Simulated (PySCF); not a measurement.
Single-point calculation of NaCl

System: NaCl, SMILES [Na][Cl].
Method: wB97X-V/STO-6G, RKS (PySCF 2.14.0).

The geometry comes from this level: PBE0-D4/def2-TZVP.

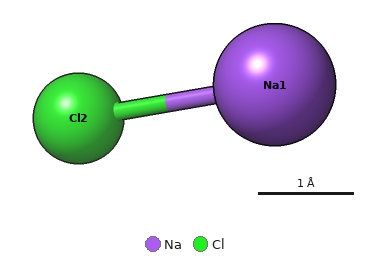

**Figure 1.** The structure (ball-and-stick view, seen at a tilt; atoms are numbered from 1 in the order of the input). Sticks mark near contacts. Bond lengths as drawn: Cl–Na 2.36 Å.

Input (input.py):
```python
from pyscf import gto, dft

mol = gto.Mole()
mol.atom = 'mol.xyz'
mol.max_memory = 1860
mol.spin = 0
mol.charge = 0
mol.verbose = 4
mol.basis = 'sto-6g'
mol.build()

ks = dft.RKS(mol, xc='wb97x-v')
ks.nlcgrids.level = 1
ks.grids.level = 5
ks.conv_tol = 1e-10
ks.kernel()
if not ks.converged:
    ks = ks.newton().run(ks.mo_coeff, ks.mo_occ)

energy = ks.e_tot
print('E(%s) = %.9f' % ('WB97X-V', energy))
```

File mol.xyz:
```
2
ClNa
Na    -0.989600     0.304100    -0.517000
Cl     1.019100    -0.364200     0.521000
```

Machine: 1 thread of Arm Neoverse V1, 24 GiB of memory available, shared host.

Command:
```bash
OMP_NUM_THREADS=1 python input.py
```

The program's output:
```
PySCF version 2.14.0

[INPUT] num. atoms = 2
[INPUT] num. electrons = 28
[INPUT] charge = 0
[INPUT] spin (= nelec alpha-beta = 2S) = 0
[INPUT] symmetry False subgroup None
[INPUT] Mole.unit = angstrom
[INPUT] Symbol           X                Y                Z      unit          X                Y                Z       unit  Magmom
[INPUT]  1 Na    -0.989600000000   0.304100000000  -0.517000000000 AA   -1.870072972870   0.574665714480  -0.976988406400 Bohr   0.0
[INPUT]  2 Cl     1.019100000000  -0.364200000000   0.521000000000 AA    1.925819893544  -0.688238254567   0.984547310898 Bohr   0.0

nuclear repulsion = 41.9707342851655
number of shells = 10
number of NR pGTOs = 108
number of NR cGTOs = 18
basis = sto-6g
ecp = {}

******** <class 'pyscf.dft.rks.RKS'> ********
method = RKS
initial guess = minao
damping factor = 0
level_shift factor = 0
DIIS = <class 'pyscf.scf.diis.CDIIS'>
diis_start_cycle = 1
diis_space = 8
diis_damp = 0
SCF conv_tol = 1e-10
SCF conv_tol_grad = None
SCF max_cycles = 50
direct_scf = True
direct_scf_tol = 1e-13
XC library pyscf.dft.libxc version 7.0.0
    S. Lehtola, C. Steigemann, M. J.T. Oliveira, and M. A.L. Marques.,  SoftwareX 7, 1–5 (2018)
XC functionals = wb97x-v
    N. Mardirossian and M. Head-Gordon.,  Phys. Chem. Chem. Phys. 16, 9904-9924 (2014)
radial grids:
    Treutler-Ahlrichs [JCP 102, 346 (1995); DOI:10.1063/1.469408] (M4) radial grids

becke partition: Becke, JCP 88, 2547 (1988); DOI:10.1063/1.454033
pruning grids: <function nwchem_prune>
grids dens level: 5
symmetrized grids: False
atomic radii adjust function: <function treutler_atomic_radii_adjust>
** Following is NLC and NLC Grids **
NLC functional = wb97x-v
radial grids:
    Treutler-Ahlrichs [JCP 102, 346 (1995); DOI:10.1063/1.469408] (M4) radial grids

becke partition: Becke, JCP 88, 2547 (1988); DOI:10.1063/1.454033
pruning grids: <function nwchem_prune>
grids dens level: 1
symmetrized grids: False
atomic radii adjust function: <function treutler_atomic_radii_adjust>
small_rho_cutoff = 0
Set gradient conv threshold to 1e-05
Initial guess from minao.
tot grids = 83648
tot grids = 12432
init E= -619.654143105329
  HOMO = -0.535517328929472  LUMO = 0.188667149921575  gap/eV = 19.70606
cycle= 1 E= -620.240558354883  delta_E= -0.586  |g|= 0.226  |ddm|=  1.1
  HOMO = -0.127478912303451  LUMO = 0.288264908739452  gap/eV = 11.31297
cycle= 2 E= -620.260749284461  delta_E= -0.0202  |g|= 0.0905  |ddm|= 0.49
  HOMO = -0.151071956432181  LUMO = 0.315606445523593  gap/eV = 12.69897
cycle= 3 E= -620.262318609801  delta_E= -0.00157  |g|= 0.00922  |ddm|= 0.068
  HOMO = -0.162272869947834  LUMO = 0.318793233781215  gap/eV = 13.09048
cycle= 4 E= -620.262375950485  delta_E= -5.73e-05  |g|= 0.00117  |ddm|= 0.0285
  HOMO = -0.162880886934472  LUMO = 0.318906135502045  gap/eV = 13.11009
cycle= 5 E= -620.262377298225  delta_E= -1.35e-06  |g|= 0.000179  |ddm|= 0.00416
  HOMO = -0.162918440350513  LUMO = 0.318916238913011  gap/eV = 13.11139
cycle= 6 E= -620.262377339387  delta_E= -4.12e-08  |g|= 1.38e-05  |ddm|= 0.000921
  HOMO = -0.162922227817765  LUMO = 0.318917041418072  gap/eV = 13.11151
cycle= 7 E= -620.262377339463  delta_E= -7.58e-11  |g|= 1.28e-06  |ddm|= 2.89e-05
  HOMO = -0.162921752092612  LUMO = 0.318916962602505  gap/eV = 13.11150
```

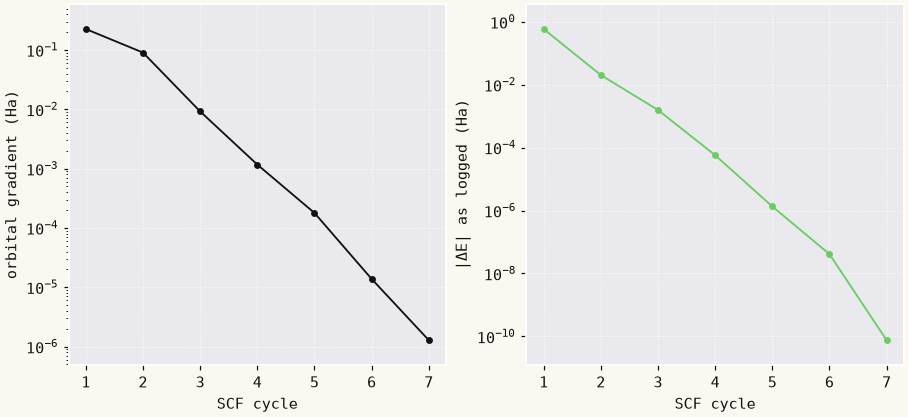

**Figure 2.** Convergence of the self-consistent field: orbital gradient and size of the energy change against the SCF cycle. The residual falls at every step.

```
Extra cycle  E= -620.262377339464  delta_E= -1.14e-12  |g|= 4.83e-07  |ddm|= 3.63e-06
converged SCF energy = -620.262377339464
E(WB97X-V) = -620.262377339
```

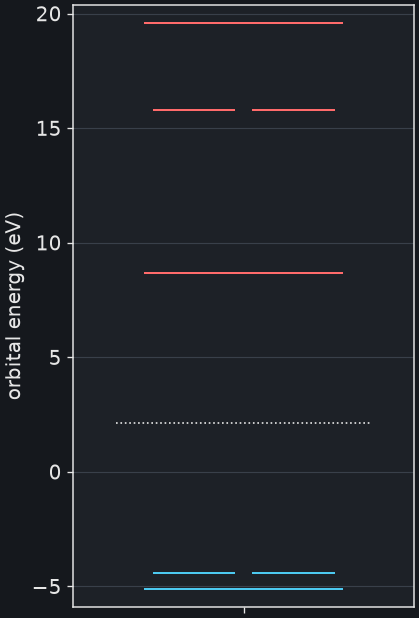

**Figure 3.** Orbital energies near the frontier; the dotted line parts filled from empty levels, and levels within 0.02 eV of each other stand side by side. Highest filled −4.43 eV, lowest empty 8.68 eV, 13.11 eV apart.

Summary:

```tsv
quantity	value
outcome	converged
total energy	−620.262377 hartree
basis functions	18
HOMO	−4.43 eV
LUMO	8.68 eV
dipole moment	9.55 D
wall time	7.2 s
peak memory	0.17 GiB
```
